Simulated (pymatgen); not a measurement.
# How thermal motion changes the powder pattern of EuBO₃

EuBO₃ in the orthorhombic space group Ama2; a = 8.970 Å, b = 6.947 Å and c = 4.134 Å (computed by DFT). The lines were computed for Mo Kα₁ radiation (0.7093 Å) by kinematic theory, once with the atoms at rest and then with B factors that average 1.60 Å², 3.21 Å² and 6.41 Å². Each pattern is scaled to its strongest line; the right panel compares each line with its height for atoms at rest, relative to the line at the lowest angle.

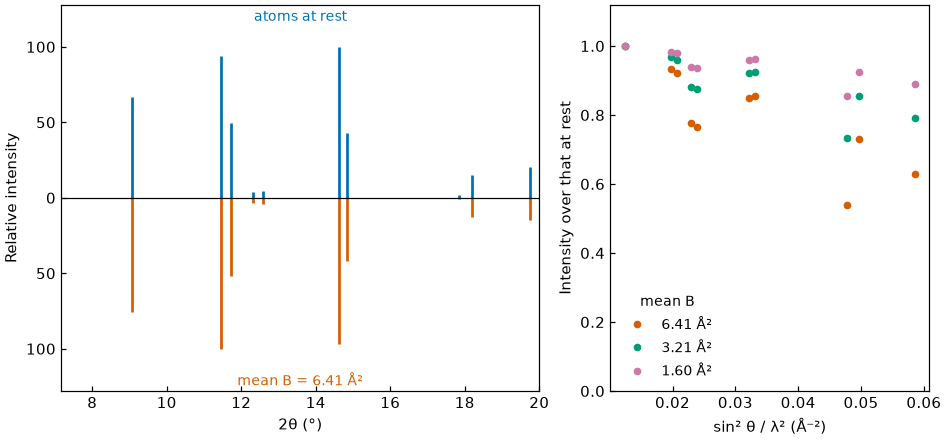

Thermal motion leaves every line where it is and weakens it by exp(−2B sin² θ/λ²), the more the higher the angle. (002) at 19.76°, the line at the highest angle that all runs share, keeps 63 % of its intensity when B averages 6.41 Å², measured against (200) at 9.07°. The formula with that mean B gives 55 %. The difference comes from the atoms' unlike B factors, which weigh differently in each line. The run says nothing on whether this crystal structure is the stable one.

Run times and hardware (pymatgen, X-ray powder pattern, EuBO3): 4 runs, 2.2 to 2.4 s each, on 1 thread of Arm Neoverse N1, shared host.
